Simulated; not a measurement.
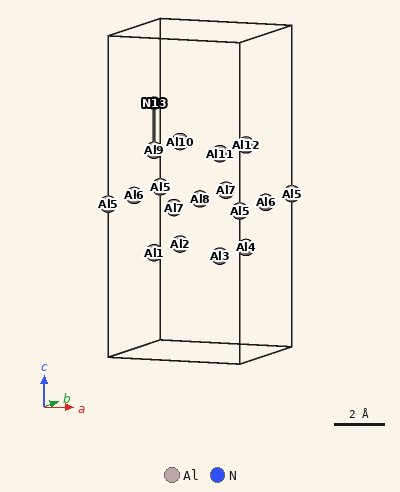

Fig. 1: The starting structure (ball-and-stick view of the cell of the calculation, with the vacuum cut short, seen slightly off an axis; atoms are numbered from 1 in the order of the input). An atom can appear more than once, as a periodic image.

Geometry relaxation of Al12N (part 1 of 2)

- system: Al12N (slab, 13 atoms in the cell)
- method: DFT PBE, scalar-relativistic, plane waves, PAW, no spin polarisation

The structure derives from an entry of the Crystallography Open Database. The input holds or restrains some coordinates. Forces given for the steps count only the free coordinates. Figures and captions count atoms from 1; the log counts them from 0 in places.

## Input file
```yaml
crystal:
  lattice:
    - [5.7143028096, 0.0, 0.0]
    - [0.0, 5.7143028096, 0.0]
    - [0.0, 0.0, 19.6750228481]
  atoms:
    - { symbol: Al, position: [0.25, 0.25, 0.2033034488] }
    - { symbol: Al, position: [0.25, 0.75, 0.2033034488] }
    - { symbol: Al, position: [0.75, 0.25, 0.2033034488] }
    - { symbol: Al, position: [0.75, 0.75, 0.2033034488] }
    - { symbol: Al, position: [0.0, 0.0, 0.3092772432] }
    - { symbol: Al, position: [0.0, 0.5, 0.3092772432] }
    - { symbol: Al, position: [0.5, 0.0, 0.3092772432] }
    - { symbol: Al, position: [0.5, 0.5, 0.3092772432] }
    - { symbol: Al, position: [0.25, 0.25, 0.4155025847] }
    - { symbol: Al, position: [0.25, 0.75, 0.4155025847] }
    - { symbol: Al, position: [0.75, 0.25, 0.4155025847] }
    - { symbol: Al, position: [0.75, 0.75, 0.4155025847] }
    - { symbol: "N", position: [0.25, 0.25, 0.5130882402] }
basis:
  ecutwfc: 420
kpoints:
  mp_grid: { grid: [5, 5, 1] }
hamiltonian:
  xc: pbe
scf:
  occupations: { method: gaussian, width: 0.1 }
output:
  forces: true
  eigenvalues: true
relax:
  adjacent_minimum: "off"
  f_tol: 0.025
  max_steps: 16
  constraints:
    - { sites: [0, 1, 2, 3, 4, 5, 6, 7, 8, 9, 10, 11] }
    - { sites: [12], fix: xy }
efield:
  axis: 3
  dipole_correction: true
  ramp_width: 0.04
```

Run on 4 threads of Arm Neoverse N1, 98 GiB of memory available, shared host.

Launched with:
```bash
dft run input.yaml --threads 4 --pin off --max-ram 12288MiB --backend cpu --events-out ev --progress --plain --runs-dir out
```

## Log
```
Engine: dft, aarch64-unknown-linux-gnu
Pseudopotentials: kind: paw
Pseudopotential: Al, paw, valence charge 3, recommended cutoff 420 eV (normal), Al.paw
Pseudopotential: N, paw, valence charge 5, recommended cutoff 420 eV (normal), N.paw
Functional definition: PBE
  parameter kappa = 0.804
  parameter beta = 0.06672455060314922
  exchange = pbe_x(kappa = kappa, mu = beta*pi^2/3)
  correlation = pbe_c(beta = beta)
Crystal: 13 atoms, lattice volume = 642.454 Å³
Basis set: ecut = 420 eV, 12653 PW (Γ), exchange–correlation on 80×80×270 points (8 copies of the dense FFT grid, shifted against one another)
Bands: 34, of which v1, the nominal top of the filled ones, is band 21 counted from 1 (20 counted from 0)
Symmetry: 8 space group operations
Space group: P4mm (ITA 99), of the structure as read, at distance tolerance 8.6e-5 Å
k-points: 6 of 25
Non-local potential: Al, projectors of the file, l = 0: 2, l = 1: 2, l = 2: 1
Non-local potential: N, projectors of the file, l = 0: 2, l = 1: 2, l = 2: 1
PAW form: soft (Blöchl's): semilocal exchange-correlation on the pseudo side does not see the compensation charge
PAW one-centre angular grid: Al, 110 points (default); XC on 64 Gauss nodes
PAW one-centre angular grid: N, 110 points (default); XC on 64 Gauss nodes
Initial density: superposition of atomic densities (neutral atoms: chi_scale 0, normalization atom), corrected by the library's trained network
Initial wavefunctions: pseudopotential atomic-orbital guess
Functional: x = pbe(κ = 0.804, μ = 0.2195149727645171), c = pbe(β = 0.06672455060314922)
SCF iter   1: F=—  HF=-6827.121036 eV  |F-HF|=—  |Δ(HF+E_count)|=         —  Δρ=1.29e-2  dr2=4.79e0  ethr=1.77e-3  p=-0.426 e·Å  D=-1.20e-1 V/Å  ΔV_dip=2.36 eV  dr2_dipole=1.53e0  V_vac-E_F(+/−)=6.32/3.96 eV  ⟨swp⟩=10.2  Hψ=1276  notcnv=0
efield: sawtooth ramp at fractional position 0.8382 (placed from the atoms, in the widest stretch of the axis that holds none; the zero of the levels goes with the place), width 0.0400; the density the first Hamiltonian is built on has a dipole p = -0.426 e·Å; the dipole correction subtracts the counter field D = -1.20e-1 V/Å, which shifts the + side's vacuum level by +2.36 eV against the − side's; the planar-averaged density in the ramp window peaks in size at 1.1e-4 e/Å³
preconditioner: auto → LDOS  [insulator: Δε(μ)=0.171 eV  Ē_g=6.076 eV  σ=0.100 eV  W_gap=0.51  n_scr=66 (ndim 8)  ℏωp=9.4 eV  f_vac=0.516  D(μ)=6.96/eV (n_scr^D=28)  ε∞_Penn≈3.4  β→1.0]
SCF iter   2: F=—  HF=-6826.940847 eV  |F-HF|=—  |Δ(HF+E_count)|=   1.80e-1  Δρ=2.91e-3  dr2=1.13e-1  ethr=1.77e-3  p=-0.370 e·Å  D=-1.04e-1 V/Å  ΔV_dip=2.05 eV  dr2_dipole=1.17e-2  V_vac-E_F(+/−)=6.36/4.31 eV  ⟨swp⟩=1.5  Hψ=255  notcnv=0  defer=11
SCF iter   3: F=—  HF=-6826.958994 eV  |F-HF|=—  |Δ(HF+E_count)|=   1.81e-2  Δρ=6.46e-4  dr2=5.23e-3  ethr=2.75e-4  p=-0.376 e·Å  D=-1.06e-1 V/Å  ΔV_dip=2.08 eV  dr2_dipole=2.28e-4  V_vac-E_F(+/−)=6.39/4.30 eV  ⟨swp⟩=1.8  Hψ=199  notcnv=0  defer=22
SCF iter   4: F=—  HF=-6826.960276 eV  |F-HF|=—  |Δ(HF+E_count)|=   1.28e-3  Δρ=1.28e-4  dr2=2.21e-4  ethr=1.28e-5  p=-0.377 e·Å  D=-1.06e-1 V/Å  ΔV_dip=2.09 eV  dr2_dipole=2.14e-8  V_vac-E_F(+/−)=6.39/4.30 eV  ⟨swp⟩=2.3  Hψ=301  notcnv=0  defer=19
SCF iter   5: F=—  HF=-6826.960367 eV  |F-HF|=—  |Δ(HF+E_count)|=   9.06e-5  Δρ=3.50e-5  dr2=2.31e-5  ethr=5.39e-7  p=-0.377 e·Å  D=-1.06e-1 V/Å  ΔV_dip=2.09 eV  dr2_dipole=8.71e-7  V_vac-E_F(+/−)=6.39/4.30 eV  ⟨swp⟩=2.5  Hψ=335  notcnv=0  defer=19
SCF iter   6: F=-6826.960369 eV  HF=-6826.960369 eV  |F-HF|=2.55e-7  |Δ(HF+E_count)|=   2.50e-6  Δρ=1.01e-5  dr2=1.21e-6  ethr=3.81e-8  p=-0.377 e·Å  D=-1.06e-1 V/Å  ΔV_dip=2.09 eV  dr2_dipole=3.30e-7  V_vac-E_F(+/−)=6.40/4.30 eV  ⟨swp⟩=15.8  Hψ=1294  notcnv=0
SCF 1 converged in 6 iterations: F = -6826.960369 eV  dr2 = 1.21e-6
  greatest PAW one-centre occupation: 0.839 electrons in one spin orbital (limit 2), on the N atom at site 12 (counted from 0), in its partial waves of l = 0
relax step   1: F+E_penalty+E_count = -6826.96036909 eV  Δ(F+E_penalty+E_count) = +0.000e0 eV  max|allowed force component| = 2.707e0 eV/Å  Δτ_max = 0.0000 Å  (6 SCF iters, dr2 threshold 1.56e-5 eV, accepted)
Initial density: handed on by an earlier stage of this run
Initial wavefunctions: those handed on with the density
SCF iter   1: F=—  HF=-6827.236571 eV  |F-HF|=—  |Δ(HF+E_count)|=         —  Δρ=8.82e-3  dr2=1.39e0  ethr=3.10e-3  p=-0.377 e·Å  D=-1.06e-1 V/Å  ΔV_dip=2.09 eV  dr2_dipole=2.87e-1  V_vac-E_F(+/−)=6.48/4.39 eV  ⟨swp⟩=2.3  Hψ=485  notcnv=0  defer=30
efield: sawtooth ramp at fractional position 0.8382 (handed on by an earlier solve), width 0.0400; the density the first Hamiltonian is built on has a dipole p = -0.377 e·Å; the dipole correction subtracts the counter field D = -1.06e-1 V/Å, which shifts the + side's vacuum level by +2.09 eV against the − side's; the planar-averaged density in the ramp window peaks in size at 1.7e-6 e/Å³
preconditioner: auto → LDOS  [metal: Δε(μ)=0.035 eV  Ē_g=6.140 eV  σ=0.100 eV  W_gap=0.19  n_scr=66 (ndim 8)  ℏωp=9.4 eV  f_vac=0.516  D(μ)=7.88/eV (n_scr^D=36)  β→1.0]
SCF iter   2: F=—  HF=-6827.154069 eV  |F-HF|=—  |Δ(HF+E_count)|=   8.25e-2  Δρ=1.44e-3  dr2=2.50e-2  ethr=3.10e-3  p=-0.381 e·Å  D=-1.07e-1 V/Å  ΔV_dip=2.11 eV  dr2_dipole=1.77e-3  V_vac-E_F(+/−)=6.42/4.31 eV  ⟨swp⟩=1.0  Hψ=252  notcnv=0  defer=31
SCF iter   3: F=—  HF=-6827.166196 eV  |F-HF|=—  |Δ(HF+E_count)|=   1.21e-2  Δρ=6.86e-4  dr2=7.02e-3  ethr=6.10e-5  p=-0.376 e·Å  D=-1.06e-1 V/Å  ΔV_dip=2.08 eV  dr2_dipole=7.40e-4  V_vac-E_F(+/−)=6.40/4.32 eV  ⟨swp⟩=2.7  Hψ=307  notcnv=0  defer=33
SCF iter   4: F=—  HF=-6827.165779 eV  |F-HF|=—  |Δ(HF+E_count)|=   4.17e-4  Δρ=1.04e-4  dr2=1.48e-4  ethr=1.71e-5  p=-0.375 e·Å  D=-1.06e-1 V/Å  ΔV_dip=2.08 eV  dr2_dipole=8.15e-6  V_vac-E_F(+/−)=6.39/4.31 eV  ⟨swp⟩=2.0  Hψ=276  notcnv=0  defer=33
SCF iter   5: F=-6827.165838 eV  HF=-6827.165842 eV  |F-HF|=4.37e-6  |Δ(HF+E_count)|=   6.31e-5  Δρ=2.87e-5  dr2=1.12e-5  ethr=2.44e-7  p=-0.373 e·Å  D=-1.05e-1 V/Å  ΔV_dip=2.07 eV  dr2_dipole=7.22e-7  V_vac-E_F(+/−)=6.38/4.32 eV  ⟨swp⟩=12.7  Hψ=1420  notcnv=0
SCF 2 converged in 5 iterations: F = -6827.165838 eV  dr2 = 1.12e-5
relax step   2: F+E_penalty+E_count = -6827.16583778 eV  Δ(F+E_penalty+E_count) = -2.055e-1 eV  max|allowed force component| = 1.430e0 eV/Å  Δτ_max = 0.0966 Å  (5 SCF iters, dr2 threshold 1.00e-4 eV, accepted)
SCF iter   1: F=—  HF=-6827.288290 eV  |F-HF|=—  |Δ(HF+E_count)|=         —  Δρ=8.80e-3  dr2=1.34e0  ethr=3.10e-3  p=-0.373 e·Å  D=-1.05e-1 V/Å  ΔV_dip=2.07 eV  dr2_dipole=2.60e-1  V_vac-E_F(+/−)=6.47/4.40 eV  ⟨swp⟩=2.5  Hψ=487  notcnv=0  defer=31
efield: sawtooth ramp at fractional position 0.8382 (handed on by an earlier solve), width 0.0400; the density the first Hamiltonian is built on has a dipole p = -0.373 e·Å; the dipole correction subtracts the counter field D = -1.05e-1 V/Å, which shifts the + side's vacuum level by +2.07 eV against the − side's; the planar-averaged density in the ramp window peaks in size at 1.6e-6 e/Å³
preconditioner: auto → LDOS  [metal: Δε(μ)=0.018 eV  Ē_g=6.167 eV  σ=0.100 eV  W_gap=0.10  n_scr=66 (ndim 8)  ℏωp=9.4 eV  f_vac=0.518  D(μ)=8.02/eV (n_scr^D=36)  β→1.0]
SCF iter   2: F=—  HF=-6827.201494 eV  |F-HF|=—  |Δ(HF+E_count)|=   8.68e-2  Δρ=1.50e-3  dr2=2.48e-2  ethr=3.10e-3  p=-0.376 e·Å  D=-1.06e-1 V/Å  ΔV_dip=2.08 eV  dr2_dipole=1.36e-3  V_vac-E_F(+/−)=6.40/4.32 eV  ⟨swp⟩=1.2  Hψ=255  notcnv=0  defer=29
SCF iter   3: F=—  HF=-6827.212869 eV  |F-HF|=—  |Δ(HF+E_count)|=   1.14e-2  Δρ=8.05e-4  dr2=1.00e-2  ethr=6.05e-5  p=-0.370 e·Å  D=-1.04e-1 V/Å  ΔV_dip=2.05 eV  dr2_dipole=9.93e-4  V_vac-E_F(+/−)=6.39/4.33 eV  ⟨swp⟩=2.7  Hψ=336  notcnv=0  defer=30
SCF iter   4: F=—  HF=-6827.212193 eV  |F-HF|=—  |Δ(HF+E_count)|=   6.76e-4  Δρ=1.15e-4  dr2=1.56e-4  ethr=2.44e-5  p=-0.370 e·Å  D=-1.04e-1 V/Å  ΔV_dip=2.05 eV  dr2_dipole=9.49e-6  V_vac-E_F(+/−)=6.38/4.33 eV  ⟨swp⟩=1.8  Hψ=245  notcnv=0  defer=30
SCF iter   5: F=-6827.212285 eV  HF=-6827.212288 eV  |F-HF|=2.83e-6  |Δ(HF+E_count)|=   9.50e-5  Δρ=3.02e-5  dr2=1.08e-5  ethr=2.44e-7  p=-0.368 e·Å  D=-1.04e-1 V/Å  ΔV_dip=2.04 eV  dr2_dipole=1.13e-6  V_vac-E_F(+/−)=6.37/4.33 eV  ⟨swp⟩=12.3  Hψ=1402  notcnv=0
SCF 3 converged in 5 iterations: F = -6827.212285 eV  dr2 = 1.08e-5
relax step   3: F+E_penalty+E_count = -6827.21228541 eV  Δ(F+E_penalty+E_count) = -4.645e-2 eV  max|allowed force component| = 5.557e-1 eV/Å  Δτ_max = 0.0906 Å  (5 SCF iters, dr2 threshold 1.00e-4 eV, accepted)
SCF iter   1: F=—  HF=-6827.222476 eV  |F-HF|=—  |Δ(HF+E_count)|=         —  Δρ=2.42e-3  dr2=1.06e-1  ethr=1.92e-3  p=-0.368 e·Å  D=-1.04e-1 V/Å  ΔV_dip=2.04 eV  dr2_dipole=2.20e-2  V_vac-E_F(+/−)=6.35/4.31 eV  ⟨swp⟩=1.5  Hψ=305  notcnv=0
efield: sawtooth ramp at fractional position 0.8382 (handed on by an earlier solve), width 0.0400; the density the first Hamiltonian is built on has a dipole p = -0.368 e·Å; the dipole correction subtracts the counter field D = -1.04e-1 V/Å, which shifts the + side's vacuum level by +2.04 eV against the − side's; the planar-averaged density in the ramp window peaks in size at 1.8e-6 e/Å³
preconditioner: auto → LDOS  [metal: Δε(μ)=0.045 eV  Ē_g=6.118 eV  σ=0.100 eV  W_gap=0.24  n_scr=66 (ndim 8)  ℏωp=9.4 eV  f_vac=0.518  D(μ)=7.82/eV (n_scr^D=36)  β→1.0]
SCF iter   2: F=—  HF=-6827.216734 eV  |F-HF|=—  |Δ(HF+E_count)|=   5.74e-3  Δρ=3.68e-4  dr2=2.91e-3  ethr=2.59e-4  p=-0.367 e·Å  D=-1.03e-1 V/Å  ΔV_dip=2.03 eV  dr2_dipole=4.23e-4  V_vac-E_F(+/−)=6.36/4.33 eV  ⟨swp⟩=1.0  Hψ=252  notcnv=0  defer=8
SCF iter   3: F=—  HF=-6827.218168 eV  |F-HF|=—  |Δ(HF+E_count)|=   1.43e-3  Δρ=1.82e-4  dr2=4.86e-4  ethr=7.10e-6  p=-0.368 e·Å  D=-1.04e-1 V/Å  ΔV_dip=2.04 eV  dr2_dipole=3.59e-5  V_vac-E_F(+/−)=6.36/4.33 eV  ⟨swp⟩=2.7  Hψ=291  notcnv=0  defer=8
SCF iter   4: F=-6827.218152 eV  HF=-6827.218153 eV  |F-HF|=1.45e-6  |Δ(HF+E_count)|=   1.43e-5  Δρ=3.04e-5  dr2=1.37e-5  ethr=1.14e-7  p=-0.368 e·Å  D=-1.04e-1 V/Å  ΔV_dip=2.04 eV  dr2_dipole=5.35e-8  V_vac-E_F(+/−)=6.37/4.33 eV  ⟨swp⟩=10.8  Hψ=1308  notcnv=0
SCF 4 converged in 4 iterations: F = -6827.218152 eV  dr2 = 1.37e-5
relax step   4: F+E_penalty+E_count = -6827.21815196 eV  Δ(F+E_penalty+E_count) = -5.867e-3 eV  max|allowed force component| = 8.214e-3 eV/Å  Δτ_max = 0.0220 Å  (4 SCF iters, dr2 threshold 4.67e-5 eV, accepted)
iter 1 solved again at ethr=3.51e-8 eV; its pass at ethr=3.10e-3 eV (dr2=1.44e-5 eV) is discarded
SCF iter   1: F=—  HF=-6827.217454 eV  |F-HF|=—  |Δ(HF+E_count)|=         —  Δρ=3.09e-5  dr2=1.44e-5  ethr=3.51e-8  p=-0.368 e·Å  D=-1.04e-1 V/Å  ΔV_dip=2.04 eV  dr2_dipole=7.82e-9  V_vac-E_F(+/−)=6.37/4.33 eV  ⟨swp⟩=1.0  Hψ=552  notcnv=0
efield: sawtooth ramp at fractional position 0.8382 (handed on by an earlier solve), width 0.0400; the density the first Hamiltonian is built on has a dipole p = -0.368 e·Å; the dipole correction subtracts the counter field D = -1.04e-1 V/Å, which shifts the + side's vacuum level by +2.04 eV against the − side's; the planar-averaged density in the ramp window peaks in size at 1.8e-6 e/Å³
preconditioner: auto → LDOS  [metal: Δε(μ)=0.047 eV  Ē_g=6.124 eV  σ=0.100 eV  W_gap=0.26  n_scr=66 (ndim 8)  ℏωp=9.4 eV  f_vac=0.518  D(μ)=7.98/eV (n_scr^D=36)  β→1.0]
SCF iter   2: F=—  HF=-6827.218159 eV  |F-HF|=—  |Δ(HF+E_count)|=   7.05e-4  Δρ=1.54e-5  dr2=3.75e-6  ethr=3.50e-8  p=-0.369 e·Å  D=-1.04e-1 V/Å  ΔV_dip=2.04 eV  dr2_dipole=8.45e-9  V_vac-E_F(+/−)=6.37/4.33 eV  ⟨swp⟩=2.0  Hψ=295  notcnv=0
SCF iter   3: F=—  HF=-6827.218159 eV  |F-HF|=—  |Δ(HF+E_count)|=   2.17e-7  Δρ=5.86e-6  dr2=5.44e-7  ethr=9.15e-9  p=-0.369 e·Å  D=-1.04e-1 V/Å  ΔV_dip=2.04 eV  dr2_dipole=2.89e-10  V_vac-E_F(+/−)=6.37/4.33 eV  ⟨swp⟩=2.0  Hψ=262  notcnv=0
SCF iter   4: F=-6827.218159 eV  HF=-6827.218159 eV  |F-HF|=8.51e-8  |Δ(HF+E_count)|=   2.99e-7  Δρ=2.28e-6  dr2=7.70e-8  ethr=2.44e-10  p=-0.369 e·Å  D=-1.04e-1 V/Å  ΔV_dip=2.04 eV  dr2_dipole=2.12e-10  V_vac-E_F(+/−)=6.37/4.33 eV  ⟨swp⟩=6.7  Hψ=980  notcnv=0
SCF 5 converged in 4 iterations: F = -6827.218159 eV  dr2 = 7.70e-8
relax step   5: F+E_penalty+E_count = -6827.21815912 eV  Δ(F+E_penalty+E_count) = -7.156e-6 eV  max|allowed force component| = 1.145e-2 eV/Å  Δτ_max = 0.0000 Å  (4 SCF iters, accepted)
```

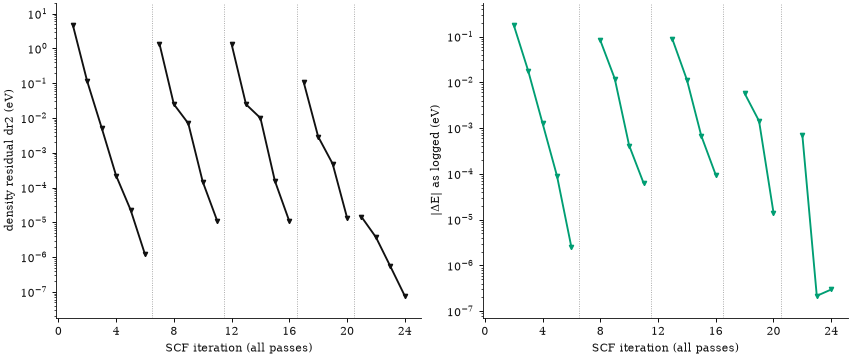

Fig. 2: Convergence of the self-consistent field: density residual dr2 and size of the energy change against the SCF iteration. The dotted lines part the SCF passes of the relaxation: geometry steps, rejected trials and re-solves on a re-selected basis. The 5 passes take 4 to 6 iterations each, 24 in all.
